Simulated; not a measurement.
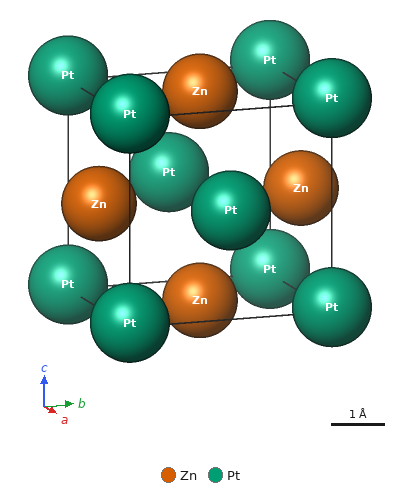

Figure 1. The structure as given in the input (spheres-only view of the cell 2 times as large as that of the calculation, set on its symmetry axes, seen slightly off an axis). An atom can appear more than once, as a periodic image.

## ZnPt: single-point calculation

ZnPt (Amm2, 2 atoms in the cell), computed with DFT r2SCAN, scalar-relativistic, plane waves, PAW, no spin polarisation.

The structure derives from an entry of the Crystallography Open Database. It belongs to a series of runs on one base structure; here: all Pt atoms moved +0.087 Å, as atom 2 along Cartesian [1 1 0]. Figures and captions count atoms from 1; the log counts them from 0 in places.

### The input
```yaml
crystal:
  lattice:
    - [2.864, 0.0, 0.0]
    - [0.0, 2.864, 0.0]
    - [0.0, 0.0, 3.51]
  atoms:
    - { symbol: Zn, position: [0.5, 0.5, 0.5] }
    - { symbol: Pt, position: [0.0216032973, 0.0216032973, 0.0] }
basis:
  ecutwfc: 500
kpoints:
  mp_grid: { grid: [16, 16, 14] }
hamiltonian:
  xc: r2scan
scf:
  occupations: { method: gaussian, width: 0.15 }
output:
  forces: true
  stress: true
  eigenvalues: true
  write_density: true
  write_potential: true
  elf: true
  volumetric_format: npy
```

Run on 1 thread of Arm Neoverse V1, 24 GiB of memory available, shared host.

Command:
```bash
dft run input.yaml --threads 1 --pin off --max-ram 2560MiB --backend cpu --events-out ev --progress --plain --runs-dir out
```

### Output
```
Engine: dft, aarch64-unknown-linux-gnu
Pseudopotentials: kind: paw
Pseudopotential: Zn, paw, valence charge 12, recommended cutoff 500 eV (meta_gga), Zn.paw
Pseudopotential: Pt, paw, valence charge 18, recommended cutoff 500 eV (meta_gga), Pt.paw
Functional definition: r2SCAN
  parameter k0 = 0.174
  parameter k1 = 0.065
  parameter a1 = 4.9479
  exchange = r2scan_x(k0 = k0, k1 = k1, a1 = a1)
  correlation = r2scan_c
Crystal: 2 atoms, lattice volume = 28.791 Å³
Basis set: ecut = 500 eV, 733 PW (Γ), exchange–correlation on 96×96×108 points (64 copies of the dense FFT grid, shifted against one another)
Bands: 19, of which v1, the nominal top of the filled ones, is band 15 counted from 1 (14 counted from 0)
Symmetry: 4 space group operations
Space group: Amm2 (ITA 38), of the structure as read, at distance tolerance 3.1e-5 Å
k-points: 584 of 3584 (time reversal used)
Non-local potential: Zn, projectors of the file, l = 0: 2, l = 1: 2, l = 2: 3, l = 3: 1
Non-local potential: Pt, projectors of the file, l = 0: 3, l = 1: 2, l = 2: 2, l = 3: 1
PAW form: soft (Blöchl's): semilocal exchange-correlation on the pseudo side does not see the compensation charge
PAW frozen core: Zn, regenerated for the run's functional (the file was generated under x = pbe(κ = 0.804, μ = 0.2195149727645171), c = pbe(β = 0.06672455060314922))
PAW frozen core: Pt, regenerated for the run's functional (the file was generated under x = pbe(κ = 0.804, μ = 0.2195149727645171), c = pbe(β = 0.06672455060314922))
PAW one-centre angular grid: Zn, 590 points (default); XC on 261 of its mesh's 2673 points in the sphere
PAW one-centre angular grid: Pt, 590 points (default); XC on 160 Gauss nodes
Initial density: superposition of atomic densities (neutral atoms: chi_scale 0, normalization atom), corrected by the library's trained network
Initial wavefunctions: pseudopotential atomic-orbital guess
Functional: x = r2scan, c = r2scan; τ floored in thin density (d = 2e-4 eV/Å³)
SCF iter   1: F=—  HF=-15863.711620 eV  |F-HF|=—  |Δ(HF+E_count)|=         —  Δρ=1.92e-2  dr2=5.94e-2  dr2_τ=1.26e-2  ethr=1.77e-3  ⟨swp⟩=4.9  Hψ=47874  notcnv=0
preconditioner: auto → none  [metal: Δε(μ)=0.049 eV  Ē_g=12.397 eV  σ=0.150 eV  W_gap=0.18  n_scr=6 (ndim 8)  ℏωp=32.5 eV  f_vac=0.000  D(μ)=0.39/eV (n_scr^D=0)  sad-step TF]
SCF iter   2: F=—  HF=-15863.707379 eV  |F-HF|=—  |Δ(HF+E_count)|=   4.24e-3  Δρ=4.99e-3  dr2=5.46e-3  dr2_τ=6.83e-4  ethr=1.98e-4  ⟨swp⟩=2.0  Hψ=24317  notcnv=0  defer=48
SCF iter   3: F=—  HF=-15863.707175 eV  |F-HF|=—  |Δ(HF+E_count)|=   2.04e-4  Δρ=4.87e-3  dr2=4.82e-3  dr2_τ=5.57e-4  ethr=1.82e-5  ⟨swp⟩=2.0  Hψ=17639  notcnv=0  defer=48
SCF iter   4: F=—  HF=-15863.706454 eV  |F-HF|=—  |Δ(HF+E_count)|=   7.20e-4  Δρ=1.67e-3  dr2=1.08e-3  dr2_τ=1.59e-4  ethr=1.61e-5  ⟨swp⟩=2.1  Hψ=16762  notcnv=0  defer=48
SCF iter   5: F=—  HF=-15863.706195 eV  |F-HF|=—  |Δ(HF+E_count)|=   2.60e-4  Δρ=4.56e-4  dr2=6.46e-5  dr2_τ=1.29e-6  ethr=3.60e-6  ⟨swp⟩=1.0  Hψ=15831  notcnv=0  defer=49
SCF iter   6: F=—  HF=-15863.706195 eV  |F-HF|=—  |Δ(HF+E_count)|=   2.51e-7  Δρ=1.25e-4  dr2=4.90e-6  dr2_τ=1.37e-7  ethr=2.15e-7  ⟨swp⟩=2.0  Hψ=17573  notcnv=0  defer=49
SCF iter   7: F=—  HF=-15863.706196 eV  |F-HF|=—  |Δ(HF+E_count)|=   9.13e-7  Δρ=2.31e-5  dr2=1.31e-7  dr2_τ=5.35e-9  ethr=1.63e-8  ⟨swp⟩=2.0  Hψ=18120  notcnv=0  defer=49
SCF iter   8: F=-15863.706196 eV  HF=-15863.706196 eV  |F-HF|=1.42e-9  |Δ(HF+E_count)|=   2.46e-8  Δρ=2.56e-6  dr2=1.03e-9  dr2_τ=1.00e-10  ethr=3.33e-10  ⟨swp⟩=8.0  Hψ=69304  notcnv=0
SCF 1 converged in 8 iterations: F = -15863.706196 eV  dr2 = 1.03e-9
  greatest PAW one-centre occupation: 1.000 electrons in one spin orbital (limit 2), on the Pt atom at site 1 (counted from 0), in its partial waves of l = 0
```

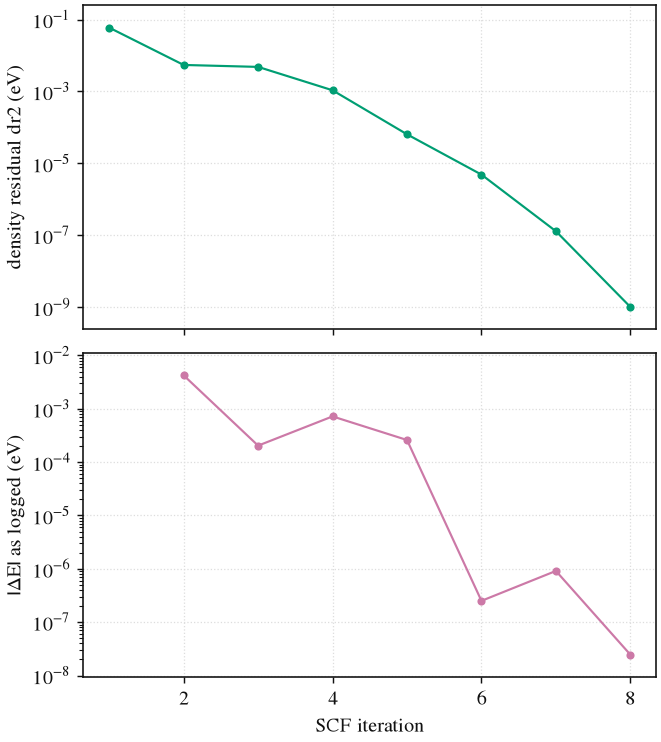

Figure 2. Convergence of the self-consistent field: density residual dr2 and size of the energy change against the SCF iteration. The residual falls at every step.

```
SCF converged after 8 iterations
Free energy (F): -15863.706196 eV
Harris-Foulkes:  -15863.706196 eV  (|F-HF|=1.42e-9)
Internal energy: -15863.701684 eV  (E = F + TS)
E sigma→0 (E₀):  -15863.703940 eV
Entropy (-TS):   -0.004512 eV (-2.256 meV/atom)
Fermi energy:    17.748975 eV
--- Per-component energies (eV) ---
  E_band       = -110.074493
  E_kinetic    = 770.186005
  E_local      = -3015.766251  (includes V_loc(G=0)·N_el)
  E_nonlocal   = 818.382937
  E_hartree    = 1195.874895
  E_xc         = -375.305295
  E_vxc        = -393.335468  (∫ρ·V_xc dr)
  E_paw        = -11328.804665  (= ΣΔE_a)
  E_vpaw       = -706.202283  (= ΣTr[D̂ρ^β])
  E_aug_tail   = 0.000103  (compensation charges beyond the density's cutoff)
  E_vtau       = 24.911196  (kinetic-family band-sum trace: ∫τ·v_τ [+ j·A + Jᵃ·Aᵃ] dr)
  E_ewald      = -3927.855299
  E_core_change = -0.414113  (= ΣΔE_core)
  E_smearing   = -0.004512  (= −TS)
  E_closure    = -0.000000  (closes the sum)
  Σ components = -15863.706196   (vs F -15863.706196, Δ=0.00e0)
--- Forces (eV/Å), atoms counted from 1 ---
  atom   1  Zn     0.24501704     0.24501704    -0.00000000
  atom   2  Pt    -0.24498860    -0.24498860     0.00000000
  max |Σ_I F_I| component: 2.84e-5 eV/Å
--- Stress (GPa, compression-positive) ---
       -2.764565       0.309138      -0.000000
        0.309138      -2.764565      -0.000000
       -0.000000      -0.000000      -2.894372
  P = ⅓ Tr σ = -2.8078 GPa (-28.078 kbar)
--- Band table (eV; the first three rows and the last of 584) ---
  k-point 0: bands = ["-82.5704", "-36.2065", "-36.1255", "-36.1237", "7.0437", "9.7388", "9.7799", "10.5361", "10.5486", "10.7676", "12.9687", "13.5595", "16.1034", "16.1095", "16.6700", "20.3755", "26.6139", "26.6515", "27.1953"]
  k-point 1: bands = ["-82.5704", "-36.2074", "-36.1254", "-36.1236", "7.1221", "9.7576", "9.7929", "10.5412", "10.5534", "10.7697", "12.9543", "13.5359", "16.0547", "16.0597", "16.6670", "19.9558", "26.7857", "26.8003", "27.7205"]
  k-point 2: bands = ["-82.5703", "-36.2100", "-36.1253", "-36.1235", "7.3549", "9.8105", "9.8302", "10.5557", "10.5668", "10.7755", "12.9133", "13.4567", "15.9216", "15.9238", "16.6585", "18.9906", "27.2327", "27.2358", "29.0573"]
  k-point 583: bands = ["-82.5540", "-36.2990", "-36.2972", "-36.1867", "10.0807", "10.2651", "10.2702", "10.8351", "11.0370", "11.8640", "12.4295", "12.4322", "16.3449", "17.9659", "20.9322", "23.0197", "23.0539", "23.4088", "25.1328"]
```

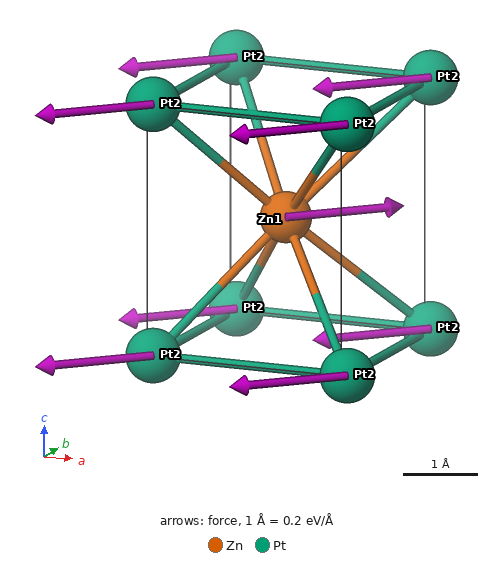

Figure 3. Forces on the atoms as pink arrows (ball-and-stick view of the cell of the calculation, seen slightly off an axis; atoms are numbered from 1 in the order of the input). The largest act on Zn1 (0.35 eV/Å); Pt2 (0.35 eV/Å). The geometry is not a stationary point of this energy.

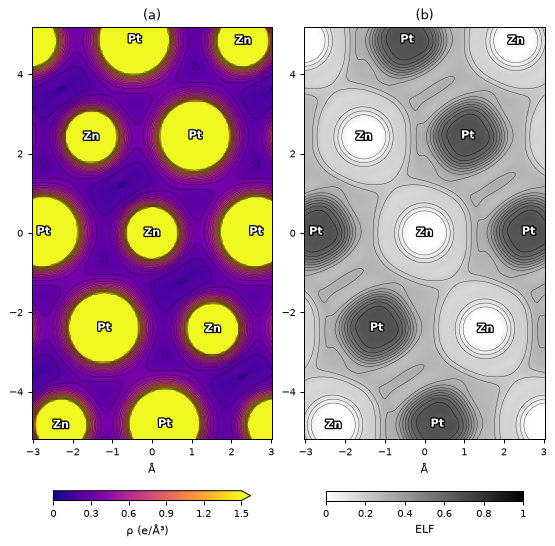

Figure 4. (a) valence charge density (pseudo); (b) ELF on the (111) plane of the conventional cell. Atoms in the plane: Zn and Pt. Zn–Pt (2.61 Å): ρ is about 0.37 e/Å³ halfway, with its minimum of 0.33 e/Å³ about 1.1 Å from Zn; the ELF is about 0.30 at the midpoint; no shared electron pair. Zn–Zn (2.86 Å): ρ at the midpoint is about 0.14 e/Å³; the ELF is about 0.20 at the midpoint; no localised pair between them. Pt–Pt (2.86 Å): ρ is about 0.34 e/Å³ halfway; the ELF is about 0.30 at the midpoint; no shared electron pair. Zn–Pt (2.68 Å): ρ is about 0.33 e/Å³ halfway, with its minimum of 0.29 e/Å³ about 1.2 Å from Zn; the ELF is about 0.30 at the midpoint; no shared electron pair. Zn–Pt (2.75 Å): ρ at the midpoint is about 0.29 e/Å³; the ELF is about 0.25 at the midpoint (no localised pair between them). Away from the nuclei the density in this plane falls to 0.14 e/Å³ at its lowest. The strong features right at Pt lie inside the PAW spheres (semicore, d or f shells) and say nothing about bonding. In a PAW calculation such maps are meaningful between the atoms, not at the nuclei.

### Key numbers

| quantity | value |
| --- | --- |
| outcome | converged |
| space group (tolerance 0.01 Å) | Amm2 (38) |
| electrons treated | 30 |
| free energy | −15863.7062 eV |
| Fermi energy | 17.749 eV |
| gap on the k-point mesh | none (metallic) |
| pressure | −2.81 GPa |
| largest force (length of the vector) | 0.347 eV/Å |
| wall time | 99 s |
| peak memory | 0.71 GiB |

### Remarks

Spin–orbit coupling is left out, which matters for Pt.
